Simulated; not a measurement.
# CH₃F₂Ga: a short trajectory

What does CH₃F₂Ga do in its first 50 fs with a Langevin thermostat, with the temperature set to 1000 K?

The runs use an electronic-structure code, Gaussian basis; BLYP/6-31G* with D3(BJ) with three-body dispersion.

## Step 1: Structure used throughout

An earlier PBE0-D4 in a triple-zeta def2 set relaxation fixed the geometry.

SMILES `F[CH](F)[GaH2]`, 7 atoms, charge 0, spin multiplicity 1.

Atoms are counted from 1 here; the program's logs count them from 0.

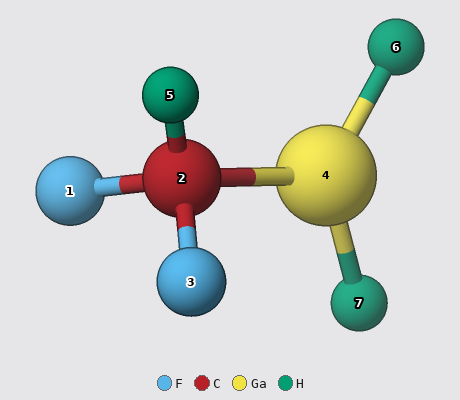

The structure; fluorine blue, carbon red, gallium yellow, hydrogen teal; atoms are numbered from 1 in the order of the file.

Geometry (Å):

```
F    -0.1499   -1.6058    0.8318
C     0.5336   -0.4493    0.5371
F     1.6628   -0.8121   -0.1456
Ga   -0.6699    0.6957   -0.6212
H     0.8629   -0.0279    1.4932
H    -1.3317    1.9743   -0.0030
H    -0.9079    0.2252   -2.0923
```

## Step 2: Dynamics

in.yaml

```yaml
crystal:
  periodic: [false, false, false]
  atoms:
    - {symbol: F, position_ang: [-0.149913, -1.605825, 0.831774]}
    - {symbol: C, position_ang: [0.533647, -0.449318, 0.537057]}
    - {symbol: F, position_ang: [1.662769, -0.812126, -0.145601]}
    - {symbol: Ga, position_ang: [-0.669892, 0.695690, -0.621182]}
    - {symbol: H, position_ang: [0.862923, -0.027940, 1.493183]}
    - {symbol: H, position_ang: [-1.331685, 1.974316, -0.002960]}
    - {symbol: H, position_ang: [-0.907858, 0.225213, -2.092271]}
basis:
  gaussian: {orbitals: "6-31G*"}
hamiltonian: {xc: {name: BLYP}, dispersion: d3bjatm}
md: {timestep: 1 fs, n_steps: 50, ensemble: nvt_langevin, temperature: 1000, initial_velocities: maxwell_boltzmann, friction: 0.01, seed: 110}
```

On the command line:

```
$ dft run in.yaml --threads 2 --pin off --events-out ev --progress --plain --max-ram 4352MiB
```

The program printed:

```text
Functional definition: BLYP
  name "BLYP"
  cite "Becke, Phys. Rev. A 38, 3098 (1988) doi:10.1103/PhysRevA.38.3098"
  cite "Lee, Yang & Parr, Phys. Rev. B 37, 785 (1988) doi:10.1103/PhysRevB.37.785"
  parameter beta = 0.0042
  parameter a = 0.04918
  parameter b = 0.132
  parameter c = 0.2533
  parameter d = 0.349
  exchange = b88_x(beta = beta)
  correlation = lyp_c(a = a, b = b, c = c, d = d)
947 factors; their error is unknown
mean field evaluation 1: about -58886.7909 eV, gradient 4.3e1 eV
mean field evaluation 2: about -58882.7691 eV, gradient 7.0e1 eV
mean field evaluation 4: about -58889.6294 eV, gradient 3.8e0 eV
mean field evaluation 8: about -58889.6083 eV, gradient 2.1e-1 eV
mean field evaluation 16: about -58889.6084 eV, gradient 1.9e-5 eV
mean field -58889.60838979 eV, -2164.1531915147 hartree, gradient 1.9e-5 eV, S^2 0.000000; 0 other end points of the search recorded, 0 dependent functions left out
the calculation of the forces begins
reference -58889.60872338 eV, -2164.1532037736 hartree; 29, 29 occupied and 57, 57 virtual orbitals, 947 factors
md step     0: t =     0.00 fs  T =   857.1 K  F+E_penalty+E_count = -58889.81007448 eV  E_kin = 0.775560 eV  (26 SCF iters)
these checks for a lower state are left out or cut short: starts, cluster_reference, orbital_swaps, neighbouring_geometries, increment
947 factors; their error is unknown
mean field -58889.54170146 eV, -2164.1507407636 hartree, gradient 7.8e-6 eV, S^2 0.000000; 0 other end points of the search recorded, 0 dependent functions left out
the calculation of the forces begins
reference -58889.54203544 eV, -2164.1507530372 hartree; 29, 29 occupied and 57, 57 virtual orbitals, 947 factors
md step     1: t =     1.00 fs  T =   827.0 K  F+E_penalty+E_count = -58889.74394852 eV  E_kin = 0.748279 eV  (31 SCF iters, 3 dispersion substeps)
these checks for a lower state are left out or cut short: starts, cluster_reference, orbital_swaps, neighbouring_geometries, increment
947 factors; their error is unknown
mean field -58889.37350085 eV, -2164.1445595051 hartree, gradient 9.2e-6 eV, S^2 0.000000; 0 other end points of the search recorded, 0 dependent functions left out
the calculation of the forces begins
reference -58889.37383556 eV, -2164.1445718055 hartree; 29, 29 occupied and 57, 57 virtual orbitals, 947 factors
md step     2: t =     2.00 fs  T =   666.7 K  F+E_penalty+E_count = -58889.57629588 eV  E_kin = 0.603266 eV  (31 SCF iters, 3 dispersion substeps)
[... from here on, the SCF cycles and remarks between the steps are left out ...]
md step     3: t =     3.00 fs  T =   467.6 K  F+E_penalty+E_count = -58889.42468647 eV  E_kin = 0.423115 eV  (30 SCF iters, 3 dispersion substeps)
md step     4: t =     4.00 fs  T =   368.3 K  F+E_penalty+E_count = -58889.36452768 eV  E_kin = 0.333210 eV  (31 SCF iters, 3 dispersion substeps)
md step     5: t =     5.00 fs  T =   435.6 K  F+E_penalty+E_count = -58889.40024744 eV  E_kin = 0.394116 eV  (31 SCF iters, 3 dispersion substeps)
md step     6: t =     6.00 fs  T =   554.6 K  F+E_penalty+E_count = -58889.49632133 eV  E_kin = 0.501789 eV  (30 SCF iters, 3 dispersion substeps)
md step     7: t =     7.00 fs  T =   649.2 K  F+E_penalty+E_count = -58889.57799991 eV  E_kin = 0.587401 eV  (29 SCF iters, 3 dispersion substeps)
md step     8: t =     8.00 fs  T =   626.4 K  F+E_penalty+E_count = -58889.52669546 eV  E_kin = 0.566801 eV  (29 SCF iters, 3 dispersion substeps)
md step     9: t =     9.00 fs  T =   432.7 K  F+E_penalty+E_count = -58889.34227506 eV  E_kin = 0.391493 eV  (30 SCF iters, 3 dispersion substeps)
md step    10: t =    10.00 fs  T =   374.7 K  F+E_penalty+E_count = -58889.28074114 eV  E_kin = 0.339026 eV  (30 SCF iters, 3 dispersion substeps)
md step    11: t =    11.00 fs  T =   524.0 K  F+E_penalty+E_count = -58889.39186478 eV  E_kin = 0.474087 eV  (30 SCF iters, 3 dispersion substeps)
md step    12: t =    12.00 fs  T =   475.7 K  F+E_penalty+E_count = -58889.42414078 eV  E_kin = 0.430466 eV  (30 SCF iters, 3 dispersion substeps)
md step    13: t =    13.00 fs  T =   445.3 K  F+E_penalty+E_count = -58889.35738268 eV  E_kin = 0.402885 eV  (31 SCF iters, 3 dispersion substeps)
md step    14: t =    14.00 fs  T =   409.3 K  F+E_penalty+E_count = -58889.29764300 eV  E_kin = 0.370383 eV  (30 SCF iters, 3 dispersion substeps)
md step    15: t =    15.00 fs  T =   502.5 K  F+E_penalty+E_count = -58889.31352648 eV  E_kin = 0.454712 eV  (31 SCF iters, 3 dispersion substeps)
md step    16: t =    16.00 fs  T =   603.1 K  F+E_penalty+E_count = -58889.39982957 eV  E_kin = 0.545664 eV  (31 SCF iters, 3 dispersion substeps)
md step    17: t =    17.00 fs  T =   754.7 K  F+E_penalty+E_count = -58889.52395642 eV  E_kin = 0.682879 eV  (29 SCF iters, 3 dispersion substeps)
md step    18: t =    18.00 fs  T =   954.7 K  F+E_penalty+E_count = -58889.64262246 eV  E_kin = 0.863820 eV  (31 SCF iters, 3 dispersion substeps)
md step    19: t =    19.00 fs  T =  1000.3 K  F+E_penalty+E_count = -58889.67699522 eV  E_kin = 0.905077 eV  (31 SCF iters, 3 dispersion substeps)
md step    20: t =    20.00 fs  T =   955.9 K  F+E_penalty+E_count = -58889.54550172 eV  E_kin = 0.864945 eV  (30 SCF iters, 3 dispersion substeps)
md step    21: t =    21.00 fs  T =   759.8 K  F+E_penalty+E_count = -58889.31128828 eV  E_kin = 0.687451 eV  (31 SCF iters, 3 dispersion substeps)
md step    22: t =    22.00 fs  T =   713.2 K  F+E_penalty+E_count = -58889.26269174 eV  E_kin = 0.645314 eV  (31 SCF iters, 3 dispersion substeps)
md step    23: t =    23.00 fs  T =   884.1 K  F+E_penalty+E_count = -58889.40567070 eV  E_kin = 0.799923 eV  (30 SCF iters, 3 dispersion substeps)
md step    24: t =    24.00 fs  T =   977.5 K  F+E_penalty+E_count = -58889.49812867 eV  E_kin = 0.884466 eV  (31 SCF iters, 3 dispersion substeps)
md step    25: t =    25.00 fs  T =   906.1 K  F+E_penalty+E_count = -58889.48320807 eV  E_kin = 0.819862 eV  (31 SCF iters, 3 dispersion substeps)
md step    26: t =    26.00 fs  T =   717.1 K  F+E_penalty+E_count = -58889.42033907 eV  E_kin = 0.648883 eV  (30 SCF iters, 3 dispersion substeps)
md step    27: t =    27.00 fs  T =   727.9 K  F+E_penalty+E_count = -58889.36264267 eV  E_kin = 0.658598 eV  (31 SCF iters, 3 dispersion substeps)
md step    28: t =    28.00 fs  T =   664.6 K  F+E_penalty+E_count = -58889.33214666 eV  E_kin = 0.601330 eV  (31 SCF iters, 3 dispersion substeps)
md step    29: t =    29.00 fs  T =   656.9 K  F+E_penalty+E_count = -58889.34465947 eV  E_kin = 0.594395 eV  (31 SCF iters, 3 dispersion substeps)
md step    30: t =    30.00 fs  T =   700.5 K  F+E_penalty+E_count = -58889.38392427 eV  E_kin = 0.633791 eV  (30 SCF iters, 3 dispersion substeps)
md step    31: t =    31.00 fs  T =   728.2 K  F+E_penalty+E_count = -58889.38909250 eV  E_kin = 0.658848 eV  (31 SCF iters, 3 dispersion substeps)
md step    32: t =    32.00 fs  T =   772.1 K  F+E_penalty+E_count = -58889.32200915 eV  E_kin = 0.698581 eV  (31 SCF iters, 3 dispersion substeps)
md step    33: t =    33.00 fs  T =   882.2 K  F+E_penalty+E_count = -58889.25821320 eV  E_kin = 0.798220 eV  (31 SCF iters, 3 dispersion substeps)
md step    34: t =    34.00 fs  T =   987.3 K  F+E_penalty+E_count = -58889.32934561 eV  E_kin = 0.893309 eV  (31 SCF iters, 3 dispersion substeps)
md step    35: t =    35.00 fs  T =  1235.3 K  F+E_penalty+E_count = -58889.46015484 eV  E_kin = 1.117750 eV  (30 SCF iters, 3 dispersion substeps)
md step    36: t =    36.00 fs  T =  1302.4 K  F+E_penalty+E_count = -58889.45263793 eV  E_kin = 1.178451 eV  (29 SCF iters, 3 dispersion substeps)
md step    37: t =    37.00 fs  T =  1171.6 K  F+E_penalty+E_count = -58889.31191388 eV  E_kin = 1.060065 eV  (31 SCF iters, 3 dispersion substeps)
md step    38: t =    38.00 fs  T =  1109.4 K  F+E_penalty+E_count = -58889.18682786 eV  E_kin = 1.003807 eV  (31 SCF iters, 3 dispersion substeps)
md step    39: t =    39.00 fs  T =  1056.5 K  F+E_penalty+E_count = -58889.18859756 eV  E_kin = 0.955976 eV  (31 SCF iters, 3 dispersion substeps)
md step    40: t =    40.00 fs  T =  1154.0 K  F+E_penalty+E_count = -58889.31025347 eV  E_kin = 1.044207 eV  (31 SCF iters, 3 dispersion substeps)
md step    41: t =    41.00 fs  T =  1383.8 K  F+E_penalty+E_count = -58889.46001062 eV  E_kin = 1.252126 eV  (31 SCF iters, 3 dispersion substeps)
md step    42: t =    42.00 fs  T =  1604.8 K  F+E_penalty+E_count = -58889.54041532 eV  E_kin = 1.452021 eV  (31 SCF iters, 3 dispersion substeps)
md step    43: t =    43.00 fs  T =  1573.8 K  F+E_penalty+E_count = -58889.45314171 eV  E_kin = 1.423962 eV  (31 SCF iters, 3 dispersion substeps)
md step    44: t =    44.00 fs  T =  1189.3 K  F+E_penalty+E_count = -58889.23740455 eV  E_kin = 1.076060 eV  (31 SCF iters, 3 dispersion substeps)
md step    45: t =    45.00 fs  T =  1166.6 K  F+E_penalty+E_count = -58889.15034710 eV  E_kin = 1.055561 eV  (31 SCF iters, 3 dispersion substeps)
md step    46: t =    46.00 fs  T =  1155.5 K  F+E_penalty+E_count = -58889.19503565 eV  E_kin = 1.045552 eV  (30 SCF iters, 3 dispersion substeps)
md step    47: t =    47.00 fs  T =  1104.9 K  F+E_penalty+E_count = -58889.18099187 eV  E_kin = 0.999760 eV  (30 SCF iters, 3 dispersion substeps)
md step    48: t =    48.00 fs  T =   942.0 K  F+E_penalty+E_count = -58889.07446673 eV  E_kin = 0.852305 eV  (30 SCF iters, 3 dispersion substeps)
md step    49: t =    49.00 fs  T =   794.1 K  F+E_penalty+E_count = -58888.95978545 eV  E_kin = 0.718545 eV  (31 SCF iters, 3 dispersion substeps)
these checks for a lower state are left out or cut short: starts, cluster_reference, orbital_swaps, neighbouring_geometries, increment
947 factors; their error is unknown
mean field -58888.70477940 eV, -2164.1199844454 hartree, gradient 1.0e-5 eV, S^2 0.000000; 0 other end points of the search recorded, 0 dependent functions left out
the calculation of the forces begins
reference -58888.70511734 eV, -2164.1199968643 hartree; 29, 29 occupied and 57, 57 virtual orbitals, 947 factors
947 factors; their error is unknown
mean field evaluation 416: about -58888.7047 eV, gradient 2.0e-1 eV
mean field -58888.70477940 eV, -2164.1199844454 hartree, gradient 1.4e-5 eV, S^2 0.000000; 1 other end points of the search recorded, 0 dependent functions left out
the calculation of the forces begins
reference -58888.70511734 eV, -2164.1199968643 hartree; 29, 29 occupied and 57, 57 virtual orbitals, 947 factors
md step    50: t =    50.00 fs  T =   733.4 K  F+E_penalty+E_count = -58888.90846528 eV  E_kin = 0.663567 eV  (29 SCF iters, 3 dispersion substeps)
Total energy: -58888.90880321 eV, -2164.1274821821 hartree
Atom 0 at     0.280411    -1.828789     0.881257 Å, force    -0.797741     0.133535    -0.156180 eV/Å
Atom 1 at     0.542927    -0.511170     0.608106 Å, force     4.241075    -0.268477     2.209041 eV/Å
Atom 2 at     1.748836    -0.576636    -0.276414 Å, force    -1.071657     0.226688    -0.501370 eV/Å
Atom 3 at    -0.557023     0.718598    -0.532002 Å, force    -0.871894    -0.376737    -0.396038 eV/Å
Atom 4 at     1.201064    -0.119075     1.560372 Å, force    -2.242323    -0.285694    -1.402245 eV/Å
Atom 5 at     0.209534     2.179099    -0.325167 Å, force    -0.717561    -0.567326    -0.451990 eV/Å
Atom 6 at    -1.949126    -0.115016    -1.378068 Å, force     1.460099     1.138010     0.698782 eV/Å
Dipole moment:    -0.252199     0.327467     0.080294 e Å
```

Wall time 60 s (2 threads of Arm Neoverse V2, shared host).

## Step 3: Frames and traces

Every 4 steps, with energies from the start:

| time (fs) | T (K) | potential (meV) | Ga4–H7 (Å) |
| --- | --- | --- | --- |
| 0.0 | 857 | 0.0 | 1.563 |
| 4.0 | 368 | 445.5 | 1.527 |
| 8.0 | 626 | 283.4 | 1.609 |
| 12.0 | 476 | 385.9 | 1.641 |
| 16.0 | 603 | 410.2 | 1.577 |
| 20.0 | 956 | 264.6 | 1.516 |
| 24.0 | 978 | 311.9 | 1.612 |
| 28.0 | 665 | 477.9 | 1.738 |
| 32.0 | 772 | 488.1 | 1.699 |
| 36.0 | 1302 | 357.4 | 1.488 |
| 40.0 | 1154 | 499.8 | 1.458 |
| 44.0 | 1189 | 572.7 | 1.700 |
| 48.0 | 942 | 735.6 | 1.834 |

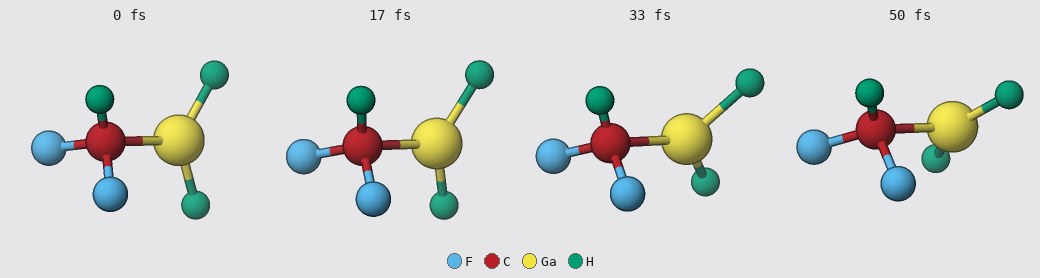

Four frames; sticks are those of the first frame.

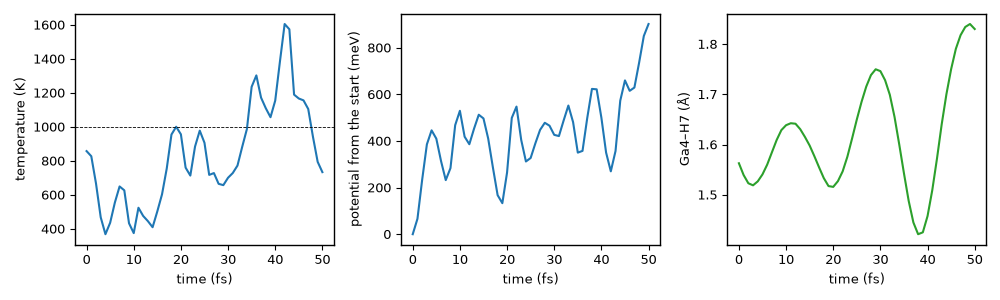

Temperature (the set value dashed), potential energy and the bond that swings most.

Positions (Å) and forces (eV/Å) at 50.0 fs:

```xyz
7

F     0.280   -1.829    0.881   -0.798    0.134   -0.156
C     0.543   -0.511    0.608    4.241   -0.268    2.209
F     1.749   -0.577   -0.276   -1.072    0.227   -0.501
Ga   -0.557    0.719   -0.532   -0.872   -0.377   -0.396
H     1.201   -0.119    1.560   -2.242   -0.286   -1.402
H     0.210    2.179   -0.325   -0.718   -0.567   -0.452
H    -1.949   -0.115   -1.378    1.460    1.138    0.699
```

## Step 4: Summary of results

```
                         quantity                            value
                           length               50 steps of 1.0 fs
temperature, first and last frame                       857, 733 K
         temperature, second half  mean 1016 K, from 657 to 1605 K
           swing of the potential                          902 meV
                  range of Ga4–H7                 1.421 to 1.840 Å
```

In words: The temperature starts at 857 K and ranges from 368 to 1605 K; in so small a system it swings widely. The first value differs from the one set because the log counts other degrees of freedom than the draw of velocities did. Ga4–H7 swings most, by 0.42 Å; no bond breaks. A run of 50 fs gives no averages.
